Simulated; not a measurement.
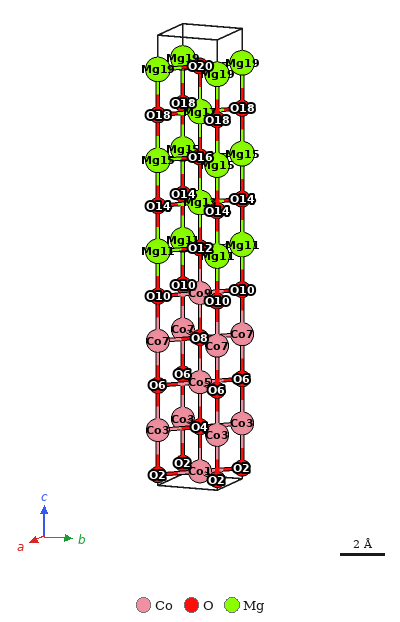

Figure 1. The input geometry (ball-and-stick view of the reduced cell, seen slightly off an axis; atoms are numbered from 1 in the order of the input). An atom can appear more than once, as a periodic image.

MgCoO2: geometry relaxation (part 1 of 5)

- system: MgCoO2 (interface cell, 20 atoms in the cell)
- method: DFT PBEsol, scalar-relativistic, plane waves, PAW, spin-polarised

The structure derives from an entry of the Crystallography Open Database. It belongs to a series of runs on one base structure; here: coherent stack. Figures and captions count atoms from 1; the log counts them from 0 in places.

**Output**
```
Warning: the atoms were moved onto the symmetric positions of the space group found under crystal.symmetry.tolerance 1.0e-5 (fractional; no operation is sought that the atoms, as they stand in a round, miss by more than twice it, and no atom is moved by as much as it), and the run uses the moved positions. Before a round's move an operation carried an atom to 5.39e-6 Å from where it should land, the largest such distance. Atom 8 (counting from 0) moved farthest, by 2.70e-6 Å; the longest move in fractions of the cell, of whichever atom, is 0.09 of the tolerance, in 1 round. To run the atoms as typed, lower crystal.symmetry.tolerance until the operations that they miss are no longer found, or set crystal.symmetry.detect: false (a key that needs symmetry detection or time reversal refuses this as the deck is read). The positions used, in the order of the run's atom list: position: [0.38111677547000006, 0.38111677547000006, 0.023776789790000002]; position: [0.88111677547, 0.88111677547, 0.023776789790000002]; position: [0.38573778696999994, 0.38573778696999994, 0.12285258749000001]; position: [0.8857377869699999, 0.8857377869699999, 0.12285258749000001]; position: [0.39035879821999997, 0.39035879821999997, 0.22192838524000003]; position: [0.89035879822, 0.89035879822, 0.22192838524000003]; position: [0.39497980947000005, 0.39497980947000005, 0.32100418299]; position: [0.8949798094700001, 0.8949798094700001, 0.32100418299]; position: [0.39960082096999994, 0.39960082096999994, 0.42007998069]; position: [0.8996008209699999, 0.8996008209699999, 0.42007998069]; position: [0.3996008209699997, 0.3996008209699997, 0.52007998069]; position: [0.8996008209699997, 0.8996008209699997, 0.52007998069]; position: [0.39497980947000005, 0.39497980947000005, 0.62100418299]; position: [0.8949798094700001, 0.8949798094700001, 0.62100418299]; position: [0.3903587982200002, 0.3903587982200002, 0.72192838524]; position: [0.89035879822, 0.89035879822, 0.72192838524]; position: [0.38573778696999994, 0.38573778696999994, 0.82285258749]; position: [0.8857377869699999, 0.8857377869699999, 0.82285258749]; position: [0.3811167754700003, 0.3811167754700003, 0.92377678979]; position: [0.8811167754700002, 0.8811167754700002, 0.92377678979]; The lattice was moved too: crystal.lattice, of which some number shows no typed digit to judge by, misses the space group found at crystal.symmetry.tolerance 1.0e-5 by more than rounding, which is why this is a warning: the operation that it misses by the most changes a squared length by the fraction 1.29e-6, and from 1e-6 on that is taken for a strain and not for rounding. The run uses the lattice that is a stretch of the typed one, with no rotation, onto the one that keeps every operation to a double's rounding (on a very oblique basis the stretch itself rounds by more); the deck's lattice vector that moved farthest moved by 9.57e-6 Å. To run the lattice as typed, set crystal.symmetry.tolerance under 9.14e-7, the least fraction by which an operation that the lattice misses changes a squared length (the same key also sets how far an atom may lie from its image, so lowering it can lose operations that the atoms keep only within it), or set crystal.symmetry.detect: false, as for the atoms. crystal.lattice made exact, in Å and degrees: [[2.9464519438999233, -7.704035105593659e-14, 6.7378882871942e-7], [-7.704035109493256e-14, 2.9464519438999233, 6.737888287194206e-7], [14.732254910649228, 14.732254910649228, 21.02891791089159]]. Pasted over the deck's crystal.lattice, beside positions in fractional coordinates, it runs the same cell (given as lengths and angles, that cell in the form's own orientation, a rigid turn of the misfit's size from the one run here, for which a checkpoint.post_process_only pass over this run's state can be refused: where this run relaxes nothing, give such a pass this deck's own crystal.lattice, as typed; behind a relaxation, as crystal.lattice, the state's own cell, identity.cell in its checkpoint.json), and a matrix so pasted ends this notice, except on a very skew basis of the lattice, where the rounding of the pasted numbers themselves can read as a misfit: the cell is then moved again, and that move is told again. The lattice as run is in this notice's lattice.as_run_ang field (Run.prep()["deck_notices"] in Python, the deck_notice line of an events file, deck_notices of dft run --dry-run=json, or deck_notices in record.json in the deck's checkpoint.write directory).
Warning: crystal.symmetry: narrowed to the stabiliser of the k-point mesh — unitary ops 16 → 4; excluded 12 operations that carry a point of the 12×12×2 mesh (shift [0, 0, 0]) off the mesh (the run samples exactly the mesh kpoints.mp_grid names, as under crystal.symmetry.detect: false, and its converged state has the mesh's symmetry, not the crystal's; ε∞, the Born charges and the force constants of a linear response (`dielectric:` by the response, `phonons.method: dfpt`) are averaged over those of the crystal's operations that the state keeps within a tolerance, where `mesh_tensors`, `unaveraged_element` or `gamma_mean_max_change_ev_ang2` stands beside them; a row that `dielectric.field_direction` solves alone is averaged likewise, with nothing beside; a Γ-centred mesh of equal divisions is mapped onto itself by every operation and keeps the whole group, as does a half-shifted one under kpoints.further_shifts: images)
Engine: dft, x86_64-unknown-linux-gnu
Pseudopotentials: kind: paw
Pseudopotential: Co, paw, valence charge 17, recommended cutoff 420 eV (normal), Co.paw
Pseudopotential: O, paw, valence charge 6, recommended cutoff 420 eV (normal), O.paw
Pseudopotential: Mg, paw, valence charge 10, recommended cutoff 420 eV (normal), Mg.paw
Functional definition: PBEsol
  exchange = pbesol_x
  correlation = pbesol_c
Crystal: 20 atoms, lattice volume = 182.564 Å³
Basis set: ecut = 420 eV, 3475 PW (Γ), exchange–correlation on 40×40×400 points (8 copies of the dense FFT grid, shifted against one another)
Bands: 126, of which v1, the nominal top of the filled ones, is band 98 counted from 1 (97 counted from 0)
Symmetry: 4 space group operations
k-points: 86 of 288
Non-local potential: Co, projectors of the file, l = 0: 3, l = 1: 2, l = 2: 3, l = 3: 1
Non-local potential: O, projectors of the file, l = 0: 2, l = 1: 2, l = 2: 1
Non-local potential: Mg, projectors of the file, l = 0: 3, l = 1: 2, l = 2: 1
PAW form: soft (Blöchl's): semilocal exchange-correlation on the pseudo side does not see the compensation charge
PAW frozen core: Co, regenerated for the run's functional, and the local potential with it (the file was generated under x = pbe(κ = 0.804, μ = 0.2195149727645171), c = pbe(β = 0.06672455060314922))
PAW frozen core: O, regenerated for the run's functional, and the local potential with it (the file was generated under x = pbe(κ = 0.804, μ = 0.2195149727645171), c = pbe(β = 0.06672455060314922))
PAW frozen core: Mg, regenerated for the run's functional, and the local potential with it (the file was generated under x = pbe(κ = 0.804, μ = 0.2195149727645171), c = pbe(β = 0.06672455060314922))
PAW one-centre angular grid: Co, 590 points (default); XC on 64 Gauss nodes
PAW one-centre angular grid: O, 110 points (default); XC on 64 Gauss nodes
PAW one-centre angular grid: Mg, 110 points (default); XC on 64 Gauss nodes
Initial density: superposition of atomic densities (chi_scale 0.1, normalization cell, long waves 80 % of neutral atoms (reshape's long-wave potential 1.80 eV rms, cloud 2.07 Å wide))
Starting moments: Σ|m| = 14.45 μB on 10 of 20 sites
Initial wavefunctions: pseudopotential atomic-orbital guess
Functional: x = pbesol(κ = 0.804, μ = 0.12345679012345678), c = pbesol(β = 0.046)
SCF iter   1: F=—  HF=-40634.687192 eV  |F-HF|=—  |Δ(HF+E_count)|=         —  Δρ=1.02e-1 (↑8.38e-2 ↓1.02e-1)  dr2=4.69e1  dr2_m=5.17e-1  M=12.260 μB ∫|m|=12.264 μB  β_m=0.30  ethr=3.10e-3  ⟨swp⟩=5.5  Hψ=74827  notcnv=0  defer=151
Mixer restart at iter 1: flushing history
preconditioner: auto → Kerker (q_TF=auto, 2.758 Å⁻¹)  [metal: Δε(μ)=0.001 eV  Ē_g=12.484 eV  σ=0.100 eV  W_gap=0.00  n_scr=62 (ndim 8)  ℏωp=29.5 eV  f_vac=0.000  D(μ)=21.16/eV (n_scr^D=274)]
spin=Collinear: Kerker preconditioning applied to the charge; magnetization (m = ρ↑ − ρ↓) channel mixes plain (no charge-response kernel on spin).
SCF iter   2: F=—  HF=-40634.140364 eV  |F-HF|=—  |Δ(HF+E_count)|=   5.47e-1  Δρ=4.58e-2 (↑3.46e-2 ↓4.58e-2)  dr2=1.11e1  dr2_m=2.31e-1  M=12.502 μB ∫|m|=12.514 μB  β_m=0.40  ethr=3.10e-3  ⟨swp⟩=3.0  Hψ=44628  notcnv=0  defer=3072
SCF iter   3: F=—  HF=-40637.431155 eV  |F-HF|=—  |Δ(HF+E_count)|=    3.29e0  Δρ=1.97e-2 (↑1.56e-2 ↓1.97e-2)  dr2=2.02e0  dr2_m=7.15e-2  M=12.613 μB ∫|m|=12.645 μB  β_m=0.60  ethr=3.10e-3  ⟨swp⟩=2.3  Hψ=31067  notcnv=0  defer=3053
SCF iter   4: F=—  HF=-40640.403110 eV  |F-HF|=—  |Δ(HF+E_count)|=    2.97e0  Δρ=1.66e-2 (↑9.46e-3 ↓1.66e-2)  dr2=7.88e-1  dr2_m=6.58e-2  M=12.870 μB ∫|m|=12.934 μB  β_m=0.80  ethr=1.04e-3  ⟨swp⟩=2.1  Hψ=31711  notcnv=0  defer=3012
SCF iter   5: F=—  HF=-40640.824574 eV  |F-HF|=—  |Δ(HF+E_count)|=   4.21e-1  Δρ=1.16e-2 (↑7.46e-3 ↓1.16e-2)  dr2=5.95e-1  dr2_m=6.54e-2  M=13.252 μB ∫|m|=13.325 μB  β_m=0.83  ethr=4.04e-4  ⟨swp⟩=2.1  Hψ=40371  notcnv=0  defer=3012
SCF iter   6: F=—  HF=-40640.837021 eV  |F-HF|=—  |Δ(HF+E_count)|=   1.24e-2  Δρ=8.75e-3 (↑8.75e-3 ↓8.30e-3)  dr2=3.16e-1  dr2_m=3.52e-2  M=13.504 μB ∫|m|=13.580 μB  β_m=0.81  ethr=3.05e-4  ⟨swp⟩=2.0  Hψ=43399  notcnv=0  defer=3022
SCF iter   7: F=—  HF=-40640.836133 eV  |F-HF|=—  |Δ(HF+E_count)|=         —  Δρ=6.49e-3 (↑6.08e-3 ↓6.49e-3)  dr2=1.01e-1  dr2_m=6.06e-2  M=13.990 μB ∫|m|=14.072 μB  β_m=0.81  ethr=1.62e-4  ⟨swp⟩=2.0  Hψ=26566  notcnv=0  defer=3022
SCF iter   8: F=—  HF=-40640.833226 eV  |F-HF|=—  |Δ(HF+E_count)|=   2.91e-3  Δρ=4.72e-3 (↑2.36e-3 ↓4.72e-3)  dr2=1.84e-1  dr2_m=8.24e-3  M=14.109 μB ∫|m|=14.200 μB  β_m=0.81  ethr=5.19e-5  ⟨swp⟩=2.0  Hψ=29002  notcnv=0  defer=3017
SCF iter   9: F=—  HF=-40640.826861 eV  |F-HF|=—  |Δ(HF+E_count)|=   6.36e-3  Δρ=3.23e-3 (↑2.25e-3 ↓3.23e-3)  dr2=1.54e-1  dr2_m=4.11e-3  M=14.198 μB ∫|m|=14.293 μB  β_m=0.91  ethr=5.19e-5  ⟨swp⟩=1.0  Hψ=21976  notcnv=0  defer=3019
SCF iter  10: F=—  HF=-40640.821095 eV  |F-HF|=—  |Δ(HF+E_count)|=   5.77e-3  Δρ=1.74e-3 (↑1.74e-3 ↓1.06e-3)  dr2=7.16e-2  dr2_m=1.60e-3  M=14.239 μB ∫|m|=14.337 μB  β_m=0.86  ethr=5.19e-5  ⟨swp⟩=1.5  Hψ=22464  notcnv=0  defer=3020
SCF iter  11: F=—  HF=-40640.820506 eV  |F-HF|=—  |Δ(HF+E_count)|=   5.89e-4  Δρ=1.78e-3 (↑1.24e-3 ↓1.78e-3)  dr2=6.61e-2  dr2_m=9.86e-4  M=14.202 μB ∫|m|=14.299 μB  β_m=0.74  ethr=3.67e-5  ⟨swp⟩=1.9  Hψ=24757  notcnv=0  defer=3019
SCF iter  12: F=—  HF=-40640.818539 eV  |F-HF|=—  |Δ(HF+E_count)|=   1.97e-3  Δρ=2.48e-3 (↑1.03e-3 ↓2.48e-3)  dr2=5.81e-2  dr2_m=1.87e-3  M=14.225 μB ∫|m|=14.321 μB  β_m=0.60  ethr=3.39e-5  ⟨swp⟩=2.0  Hψ=26163  notcnv=0  defer=3019
SCF iter  13: F=—  HF=-40640.814113 eV  |F-HF|=—  |Δ(HF+E_count)|=   4.43e-3  Δρ=1.49e-3 (↑7.58e-4 ↓1.49e-3)  dr2=3.65e-2  dr2_m=1.04e-3  M=14.204 μB ∫|m|=14.302 μB  β_m=0.73  ethr=2.98e-5  ⟨swp⟩=2.0  Hψ=25786  notcnv=0  defer=3016
SCF iter  14: F=—  HF=-40640.811669 eV  |F-HF|=—  |Δ(HF+E_count)|=   2.44e-3  Δρ=2.01e-3 (↑5.12e-4 ↓2.01e-3)  dr2=2.81e-2  dr2_m=1.25e-3  M=14.183 μB ∫|m|=14.280 μB  β_m=0.71  ethr=1.87e-5  ⟨swp⟩=2.0  Hψ=24721  notcnv=0  defer=3020
SCF iter  15: F=—  HF=-40640.809115 eV  |F-HF|=—  |Δ(HF+E_count)|=   2.55e-3  Δρ=6.93e-4 (↑6.82e-4 ↓6.93e-4)  dr2=7.19e-3  dr2_m=2.96e-4  M=14.151 μB ∫|m|=14.248 μB  β_m=0.86  ethr=1.44e-5  ⟨swp⟩=2.0  Hψ=26152  notcnv=0  defer=3024
SCF iter  16: F=—  HF=-40640.808202 eV  |F-HF|=—  |Δ(HF+E_count)|=   9.13e-4  Δρ=2.73e-4 (↑2.73e-4 ↓2.24e-4)  dr2=1.83e-3  dr2_m=1.60e-5  M=14.137 μB ∫|m|=14.233 μB  β_m=0.87  ethr=3.69e-6  ⟨swp⟩=2.0  Hψ=24349  notcnv=0  defer=3019
SCF iter  17: F=—  HF=-40640.807938 eV  |F-HF|=—  |Δ(HF+E_count)|=   2.63e-4  Δρ=6.45e-4 (↑2.04e-4 ↓6.45e-4)  dr2=1.88e-3  dr2_m=1.10e-4  M=14.137 μB ∫|m|=14.233 μB  β_m=0.82  ethr=9.39e-7  ⟨swp⟩=2.0  Hψ=25161  notcnv=0  defer=3026
SCF iter  18: F=—  HF=-40640.807926 eV  |F-HF|=—  |Δ(HF+E_count)|=   1.19e-5  Δρ=2.91e-4 (↑9.78e-5 ↓2.91e-4)  dr2=6.78e-4  dr2_m=2.58e-5  M=14.138 μB ∫|m|=14.234 μB  β_m=0.91  ethr=9.39e-7  ⟨swp⟩=2.0  Hψ=24296  notcnv=0  defer=3027
SCF iter  19: F=—  HF=-40640.807852 eV  |F-HF|=—  |Δ(HF+E_count)|=   7.49e-5  Δρ=1.64e-4 (↑1.00e-4 ↓1.64e-4)  dr2=3.98e-4  dr2_m=6.41e-6  M=14.137 μB ∫|m|=14.233 μB  β_m=0.93  ethr=3.48e-7  ⟨swp⟩=2.0  Hψ=23328  notcnv=0  defer=3027
SCF iter  20: F=—  HF=-40640.807809 eV  |F-HF|=—  |Δ(HF+E_count)|=   4.29e-5  Δρ=1.25e-4 (↑7.03e-5 ↓1.25e-4)  dr2=1.33e-4  dr2_m=5.78e-6  M=14.141 μB ∫|m|=14.237 μB  β_m=0.94  ethr=2.04e-7  ⟨swp⟩=1.1  Hψ=21767  notcnv=0  defer=3027
SCF iter  21: F=—  HF=-40640.807773 eV  |F-HF|=—  |Δ(HF+E_count)|=   3.56e-5  Δρ=2.51e-4 (↑9.46e-5 ↓2.51e-4)  dr2=1.44e-4  dr2_m=1.37e-5  M=14.145 μB ∫|m|=14.241 μB  β_m=0.74  ethr=6.80e-8  ⟨swp⟩=2.0  Hψ=30575  notcnv=0  defer=3028
SCF iter  22: F=—  HF=-40640.807764 eV  |F-HF|=—  |Δ(HF+E_count)|=   8.72e-6  Δρ=9.16e-5 (↑2.52e-5 ↓9.16e-5)  dr2=1.38e-5  dr2_m=2.98e-6  M=14.143 μB ∫|m|=14.239 μB  β_m=0.87  ethr=6.80e-8  ⟨swp⟩=2.0  Hψ=25856  notcnv=0  defer=3027
SCF iter  23: F=—  HF=-40640.807751 eV  |F-HF|=—  |Δ(HF+E_count)|=   1.31e-5  Δρ=3.45e-5 (↑2.36e-5 ↓3.45e-5)  dr2=7.17e-6  dr2_m=4.07e-7  M=14.142 μB ∫|m|=14.238 μB  β_m=0.85  ethr=7.06e-9  ⟨swp⟩=2.0  Hψ=38395  notcnv=0  defer=3027
SCF iter  24: F=—  HF=-40640.807750 eV  |F-HF|=—  |Δ(HF+E_count)|=   1.06e-6  Δρ=1.82e-5 (↑1.00e-5 ↓1.82e-5)  dr2=1.52e-6  dr2_m=1.60e-7  M=14.141 μB ∫|m|=14.237 μB  β_m=0.92  ethr=3.68e-9  ⟨swp⟩=2.0  Hψ=30150  notcnv=0  defer=3027
SCF iter  25: F=—  HF=-40640.807750 eV  |F-HF|=—  |Δ(HF+E_count)|=   2.85e-7  Δρ=1.48e-5 (↑4.20e-6 ↓1.48e-5)  dr2=8.35e-7  dr2_m=6.64e-8  M=14.141 μB ∫|m|=14.237 μB  β_m=0.96  ethr=7.82e-10  ⟨swp⟩=2.0  Hψ=24492  notcnv=0  defer=3027
SCF iter  26: F=—  HF=-40640.807750 eV  |F-HF|=—  |Δ(HF+E_count)|=   1.92e-8  Δρ=1.01e-5 (↑3.76e-6 ↓1.01e-5)  dr2=2.13e-7  dr2_m=3.15e-8  M=14.141 μB ∫|m|=14.238 μB  β_m=0.97  ethr=4.28e-10  ⟨swp⟩=2.0  Hψ=24729  notcnv=0  defer=3027
SCF iter  27: F=—  HF=-40640.807750 eV  |F-HF|=—  |Δ(HF+E_count)|=   1.16e-8  Δρ=1.01e-5 (↑4.74e-6 ↓1.01e-5)  dr2=2.87e-7  dr2_m=1.66e-8  M=14.141 μB ∫|m|=14.238 μB  β_m=0.71  ethr=1.09e-10  ⟨swp⟩=2.0  Hψ=38695  notcnv=0  defer=3027
SCF iter  28: F=—  HF=-40640.807750 eV  |F-HF|=—  |Δ(HF+E_count)|=   1.18e-8  Δρ=3.20e-6 (↑2.03e-6 ↓3.20e-6)  dr2=3.86e-8  dr2_m=1.64e-9  M=14.141 μB ∫|m|=14.238 μB  β_m=0.71  ethr=1.09e-10  ⟨swp⟩=2.0  Hψ=24682  notcnv=0  defer=3027
SCF iter  29: F=—  HF=-40640.807750 eV  |F-HF|=—  |Δ(HF+E_count)|=   2.85e-9  Δρ=1.47e-6 (↑5.09e-7 ↓1.47e-6)  dr2=7.45e-9  dr2_m=5.12e-10  M=14.141 μB ∫|m|=14.238 μB  β_m=0.64  ethr=1.98e-11  ⟨swp⟩=2.0  Hψ=24626  notcnv=0  defer=3027
SCF iter  30: F=-40640.807750 eV  HF=-40640.807750 eV  |F-HF|=5.78e-9  |Δ(HF+E_count)|=  3.13e-10  Δρ=1.45e-6 (↑3.08e-7 ↓1.45e-6)  dr2=6.59e-9  dr2_m=7.15e-10  M=14.141 μB ∫|m|=14.238 μB  ethr=3.82e-12  ⟨swp⟩=11.7  Hψ=144767  notcnv=0
SCF 1 converged in 30 iterations: F = -40640.807750 eV  dr2 = 6.59e-9
  greatest PAW one-centre occupation: 1.004 electrons in one spin orbital (limit 2), on the Co atom at site 6 (counted from 0), in its partial waves of l = 1
relax step   1: F+E_penalty+E_count = -40640.80774990 eV  Δ(F+E_penalty+E_count) = +0.000e0 eV  max|allowed force component| = 4.331e-1 eV/Å  Δτ_max = 0.0000 Å  P = +1.736 GPa  Ω = 182.564 Å³  fix = [a, b, gamma]  reactions: a +1.980, b +1.980 GPa; gamma -0.000 GPa/rad  (30 SCF iters, dr2 threshold 1.00e-7 eV, accepted)
Crystal: 20 atoms, lattice volume = 182.766 Å³
Initial density: handed on by an earlier stage of this run
Starting moments: Σ|m| = 14.45 μB on 10 of 20 sites; this step starts from the density that it was given
Initial wavefunctions: those handed on with the density
iter 1 solved again at ethr=5.91e-6 eV; its pass at ethr=3.10e-3 eV (dr2=1.15e-2 eV) is discarded
```

Run time: a run of the PBEsol cell relaxation behind this (20 atoms in its input) needed 71 min of wall time on 2 threads of Intel Xeon Platinum 8488C (Sapphire Rapids), with a peak memory of 2.7 GiB. The host was shared with other jobs. The program was a development build.
